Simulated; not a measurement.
# Electron–phonon coupling along the phonon dispersion of LuPd₃

LuPd₃ (space group Pm3̄m, No. 221), a = 4.018 Å. Computed with PBEsol: phonons by linear response on 3 × 3 × 3 wavevectors and couplings interpolated to a 20 × 20 × 20 mesh, at the computed lattice constants. The area of each dot shows the half width of that phonon.

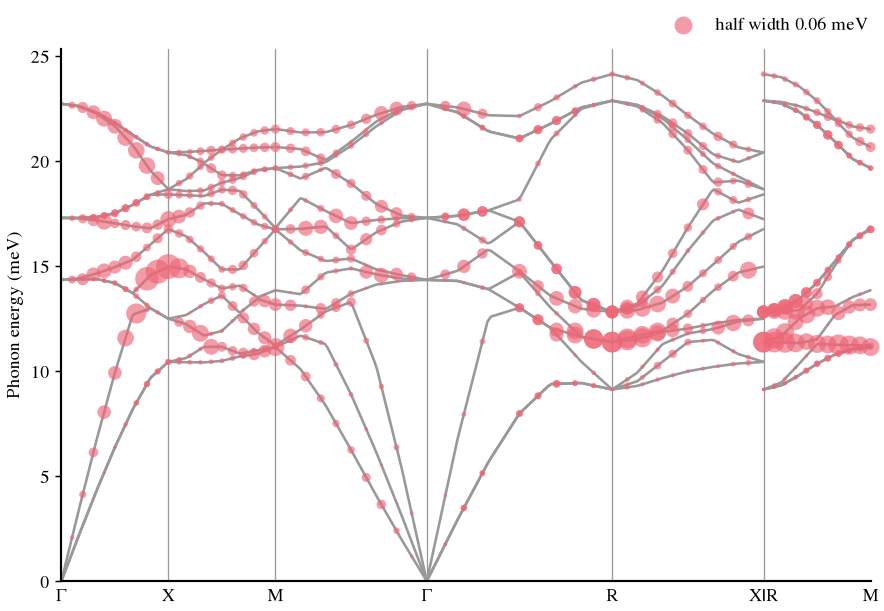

Phonons decay into electron–hole pairs, which gives them a width. The largest half width on these lines is 0.12 meV, for a phonon of 15.0 meV at X. Dots stand at the 58 wavevectors for which widths are at hand; bare stretches of the lines say nothing on damping. Summed over the whole zone the coupling constant is λ = 0.22. Halving the mesh of the coupling within this run changes λ by 3 %, so it is settled no better than that.

Measured cost: 64 s on 1 × NVIDIA GB200 (shared by up to 2 runs) with 16 threads of Arm Neoverse V2, shared host (DFPT phonons and electron-phonon coupling, PBEsol, LuPd3, 4 atoms, k-mesh 12×12×12, cutoff 420 eV, q-mesh 3×3×3, dense mesh 20×20×20).
